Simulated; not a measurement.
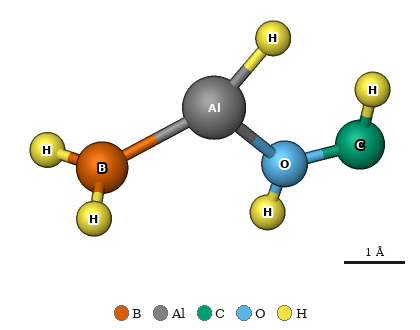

Figure 1. The input geometry (ball-and-stick view, seen at a tilt). Sticks mark near contacts. Bond lengths as drawn: Al–B 2.13 Å, Al–H 1.56 Å, Al–O 1.99 Å, B–H 1.19 Å, C–H 1.11 Å, C–O 1.36 Å and H–O 0.97 Å.

**CH₅AlBO (charge +1): single-point calculation**

CH₅AlBO, charge +1, computed with RKS PBE-D4/def2-TZVPP.

The geometry comes from this level: PBE0-D4/def2-TZVP.

### The program's output
```
Functional definition: PBE
  name "PBE"
  cite "Perdew, Burke & Ernzerhof, Phys. Rev. Lett. 77, 3865 (1996) doi:10.1103/PhysRevLett.77.3865"
  parent pbe
  parameter kappa = 0.804
  parameter beta = 0.06672455060314922
  exchange = pbe_x(kappa = kappa, mu = beta*pi^2/3)
  correlation = pbe_c(beta = beta)
1064 factors; their error is unknown
mean field evaluation 1: about -10407.2988 eV, gradient 8.1e1 eV
mean field evaluation 2: about -10369.5325 eV, gradient 1.5e2 eV
mean field evaluation 4: about -10419.3220 eV, gradient 1.3e1 eV
mean field evaluation 8: about -10419.7842 eV, gradient 2.5e-1 eV
mean field evaluation 16: about -10419.7631 eV, gradient 1.9e-4 eV
mean field -10419.76307926 eV, -382.9192303937 hartree, gradient 6.1e-5 eV, S^2 0.000000; 0 other end points of the search recorded, 0 dependent functions left out
reference -10419.76312887 eV, -382.9192322170 hartree; 18, 18 occupied and 187, 187 virtual orbitals, 1064 factors
Total energy: -10419.87914238 eV, -382.9234956349 hartree
```

This output came from the following input.

### The input
```yaml
crystal:
  periodic: [false, false, false]
  atoms:
    - {symbol: B, position_ang: [-0.315534, 2.121293, 0.479182]}
    - {symbol: Al, position_ang: [-0.099477, 0.391910, -0.739569]}
    - {symbol: C, position_ang: [0.401350, -2.515699, -0.023843]}
    - {symbol: O, position_ang: [0.215437, -1.231104, 0.374027]}
    - {symbol: H, position_ang: [0.640831, 2.771405, 0.763559]}
    - {symbol: H, position_ang: [-1.393266, 2.440600, 0.872510]}
    - {symbol: H, position_ang: [-0.057332, -0.306690, -2.138213]}
    - {symbol: H, position_ang: [0.257214, -1.192420, 1.346875]}
    - {symbol: H, position_ang: [0.333810, -2.434220, -1.129279]}
basis:
  gaussian: {orbitals: def2-TZVPP}
total_charge: 1
hamiltonian: {xc: pbe, dispersion: d4}
```

Launched with:
```bash
dft run in.yaml --threads 2 --pin off --events-out ev --progress --plain --max-ram 4352MiB
```

### Summary

| quantity | value |
| --- | --- |
| outcome | converged |
| total energy | −10419.8791 eV |
| mean-field energy | −10419.7631 eV |
| dispersion energy | −0.1160 eV |
| SCF solution under orbital rotations | stable |
| hardware | 2 threads of Intel Xeon @ 2.50GHz, 11 GiB of memory available, shared host |
| wall time | 3.5 s (CPU time 6.5 s) |
| peak memory | 0.22 GiB |
